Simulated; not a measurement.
# PH₄− (singlet): trial inputs and their diagnosis

3 inputs are run for PH₄− (singlet) as typed; the log has to tell whether the result can be used and what must change.

Method: the settings change from run to run; program: unnamed code, Gaussian basis.

24 further runs of the same task are left out: 4 for a known fault of the program, 7 that didn't finish, 13 set aside as unsound or not needed.

**1. The geometry**

The geometry is a PBE0/def2-TZVPD stationary point (not a proven minimum) of the parent state, kept for this charge and spin.

5 atoms, charge -1, spin multiplicity 1.

Atoms are counted from 1 here; the program's logs count them from 0.

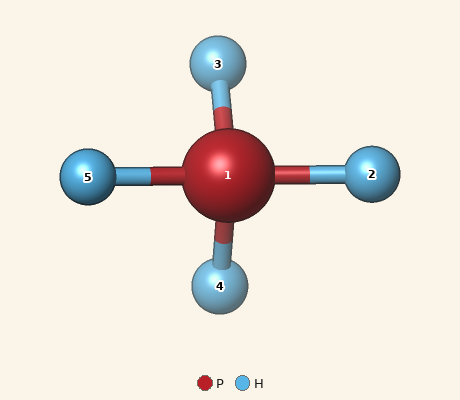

The structure; phosphorus red, hydrogen blue; atoms are numbered from 1 in the order of the file.

**2. Try 1**

File in.yaml:

```yaml
crystal:
  periodic: [false, false, false]
  atoms:
    - {symbol: P, position_ang: [0.041622, 0.000000, 0.000000]}
    - {symbol: H, position_ang: [0.182325, 0.000000, -1.504740]}
    - {symbol: H, position_ang: [-0.821841, 1.169392, 0.000000]}
    - {symbol: H, position_ang: [-0.821841, -1.169392, 0.000000]}
    - {symbol: H, position_ang: [0.182325, 0.000000, 1.504740]}
basis:
  gaussian: {orbitals: def2-mTZVP}
total_charge: -1
correlation: {method: fic_mrcisd_q, electrons: valence, active_space: {window: {electrons: 2, orbitals: 2}, places: [1, 2]}}
accuracy: high
scf: {lower_state_search: off}
```

The run is started by

```console
$ dft run in.yaml --threads 1 --pin off --events-out ev --progress --plain --max-ram 2393MiB
```

The program printed:

```text
Error: invalid value for `correlation.active_space`: name one of window, places and ras
```

Run time: 0.03 s. Hardware: 1 thread of Arm Neoverse V1, shared host.

What is wrong: The run was refused. The active space is defined twice. To mend it, keep one definition.

**3. Try 2**

File in.yaml:

```yaml
crystal:
  periodic: [false, false, false]
  atoms:
    - {symbol: P, position_ang: [0.041622, 0.000000, 0.000000]}
    - {symbol: H, position_ang: [0.182325, 0.000000, -1.504740]}
    - {symbol: H, position_ang: [-0.821841, 1.169392, 0.000000]}
    - {symbol: H, position_ang: [-0.821841, -1.169392, 0.000000]}
    - {symbol: H, position_ang: [0.182325, 0.000000, 1.504740]}
basis:
  gaussian: {orbitals: def2-mTZVP}
total_charge: -1
correlation: {active_space: {window: {electrons: 2, orbitals: 2}, states: [{multiplicity: 1, irrep: 12, weights: [1]}]}}
accuracy: high
scf: {lower_state_search: light}
```

The command is unchanged.

The program printed:

```text
Functional definition: HF
  name "HF"
  cite "Fock, Z. Phys. 61, 126 (1930) doi:10.1007/BF01340294"
  parent pbe
  exchange = exact_x
  correlation = 0
the irreps are read with x along [0.000, 1.000, 0.000], y along [0.000, 0.000, 1.000] and z along [1.000, 0.000, 0.000] of the geometry given
675 factors; integrals over basis functions are off by at most 3.9e-9 eV
mean field evaluation 1: about -9329.7115 eV, gradient 1.6e1 eV
mean field evaluation 2: about -9329.7126 eV, gradient 1.6e1 eV
mean field evaluation 4: about -9330.8946 eV, gradient 1.6e0 eV
mean field evaluation 8: about -9330.9323 eV, gradient 8.7e-2 eV
mean field -9330.93253315 eV, -342.9054458599 hartree, gradient 1.4e-8 eV, S^2 0.000000; 0 other end points of the search recorded, 0 dependent functions left out
reference -9330.93253315 eV, -342.9054458599 hartree; 10, 10 occupied and 24, 24 virtual orbitals, 675 factors
Error: the irrep 12 is not accepted for these orbitals, which take A1, B1, B2, A2, or 1 to 4
```

It took 0.24 s on 1 thread of Arm Neoverse V1, shared host.

What is wrong: The run stopped with an error. The symmetry label isn't in the molecule's group. To mend it, name an irrep that the log lists.

**4. Try 3**

File in.yaml:

```yaml
crystal:
  periodic: [false, false, false]
  atoms:
    - {symbol: P, position_ang: [0.041622, 0.000000, 0.000000]}
    - {symbol: H, position_ang: [0.182325, 0.000000, -1.504740]}
    - {symbol: H, position_ang: [-0.821841, 1.169392, 0.000000]}
    - {symbol: H, position_ang: [-0.821841, -1.169392, 0.000000]}
    - {symbol: H, position_ang: [0.182325, 0.000000, 1.504740]}
basis:
  gaussian: {orbitals: "6-31G*"}
total_charge: -1
correlation: {active_space: {ras: {orbitals: [5, 0, 17], electrons: 7, max_holes: 2, max_particles: 2}, fixed_orbitals: true}}
```

The command is unchanged.

The program printed:

```text
Functional definition: HF
  name "HF"
  cite "Fock, Z. Phys. 61, 126 (1930) doi:10.1007/BF01340294"
  parent pbe
  exchange = exact_x
  correlation = 0
293 factors; integrals over basis functions are off by at most 9.5e-4 eV
mean field evaluation 1: about -9329.0403 eV, gradient 1.5e1 eV
mean field evaluation 2: about -9329.0480 eV, gradient 1.5e1 eV
mean field evaluation 4: about -9330.0207 eV, gradient 1.2e0 eV
mean field evaluation 8: about -9330.0319 eV, gradient 3.4e-3 eV
mean field -9330.03188660 eV, -342.8723477097 hartree, gradient 5.8e-6 eV, S^2 0.000000; 0 other end points of the search recorded, 0 dependent functions left out
reference -9330.03188660 eV, -342.8723477097 hartree; 10, 10 occupied and 17, 17 virtual orbitals, 293 factors
Error: 7 electrons in 22 orbitals form no window around the highest filled level of the reference
```

Run time: 0.12 s. Hardware: 1 thread of Arm Neoverse V1, shared host.

**Diagnosis.** The run stopped with an error. The electron count of the restricted space is wrong. Fix: count the correlated electrons again.

**5. How the runs ended**

```
try                     level                ended                                                cause    time
  1  MRCISD+Q(2,2)/def2-mTZVP              refused                    the active space is defined twice  0.03 s
  2    CASSCF(2,2)/def2-mTZVP  stopped by an error     the symmetry label isn't in the molecule's group  0.24 s
  3               CISD/6-31G*  stopped by an error  the electron count of the restricted space is wrong  0.12 s
```

1 refused, 2 stopped by an error.
